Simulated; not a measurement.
# What the image correction does: V_S in ZnS

An S vacancy (V_S) in ZnS (F4̄3m), in a supercell of 54 atoms. The total energies were computed with PBE. The same total energies are turned into formation energies twice: with the image charges screened by the host's static dielectric constant, and with no image correction.

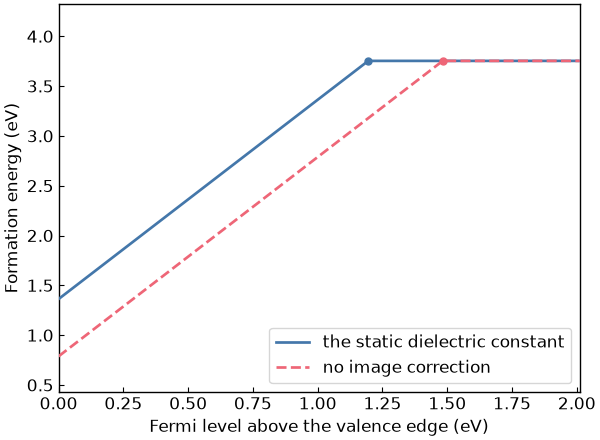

```
charge state  static dielectric constant (eV)  no image correction (eV)  difference (eV)
          +2                             1.36                      0.79            −0.57
          +1                             2.86                      2.72            −0.14
           0                             3.75                      3.75             0.00
```

A very large dielectric constant was given, which removes the image correction; the state +2 shifts down by 0.57 eV, while the neutral one stays. ε(+2/0) moves from 1.19 to 1.48 eV above the valence edge. Energies are for the Fermi level at the valence edge, with pure elements as references.

Wall times in the study that this comes from, which may hold more runs than are used here, all on 4 threads of Arm Neoverse V1, shared host:

| run | level | formula | atoms | charge | k-mesh | cutoff | runs | wall time |
| --- | --- | --- | --- | --- | --- | --- | --- | --- |
| relaxation of atoms | PBE | Zn27S26 | 53 | 0 to +2 | 1×1×1 | 420 eV | 2 | 43 to 53 s each |
| relaxation of atoms | PBE, spin-polarised | Zn27S26 | 53 | +1 | 1×1×1 | 420 eV | 1 | 84 s |
| SCF | PBE | ZnS; Zn27S26 | 53 to 54 | 0 | 1×1×1 to 2×2×2 | 420 eV to 820 eV | 3 | 15 to 66 s each |
| SCF and bands | PBE | ZnS | 2 | 0 | 9×9×9 | 420 eV | 3 | 1.4 s each |
| SCF, from a saved state | PBE | Zn27S26 | 53 | 0 to +2 | 1×1×1 to 2×2×2 | 420 eV to 820 eV | 26 | 5.4 s to 2.8 min each |
| SCF and fields at the nuclei, from a saved state | PBE, spin-polarised | Zn27S26 | 53 | +1 | 2×2×2 | 420 eV | 1 | 5.1 min |
| place-levels (post-processing) | PBE | Zn27S26 | 53 | 0 | – | – | 1 | 0.37 s |
| SCF, from a saved state | PBE, spin-polarised | Zn27S26 | 53 | 0 to +1 | 1×1×1 | 420 eV to 820 eV | 53 | 3.5 s to 2 min each |
| SCF | PBE, spin-polarised | Zn27S26 | 53 | +1 | 1×1×1 | 820 eV | 1 | 2 min |
| SCF and states at listed k-points, from a saved state | PBE | ZnS | 2 | 0 | 9×9×9 | 420 eV | 1 | 0.7 s |
| relaxation of atoms, from a saved state | PBE, spin-polarised | Zn27S26 | 53 | 0 to +1 | 1×1×1 | 420 eV | 2 | 1.8 to 2.2 min each |
| phonons of some atoms, from a saved state | PBE, spin-polarised | Zn27S26 | 53 | 0 to +1 | 1×1×1 | 420 eV | 2 | 11 to 20 min each |
| SCF and optical response | PBE | ZnS | 2 | 0 | 6×6×6 | 420 eV | 1 | 1.6 s |
| SCF and optical response, from a saved state | PBE | Zn27S26 | 53 | 0 to +2 | 1×1×1 | 420 eV | 2 | 7.1 to 7.7 min each |
| SCF and optical response, from a saved state | PBE, spin-polarised | Zn27S26 | 53 | +1 | 1×1×1 | 420 eV | 1 | 13 min |
| place-levels (post-processing) (altered settings) | PBE | Zn27S26 | 53 | 0 | – | – | 1 | 0.35 s |

Each time is that of one step. Some steps read the files of earlier runs, which need not all be listed here.
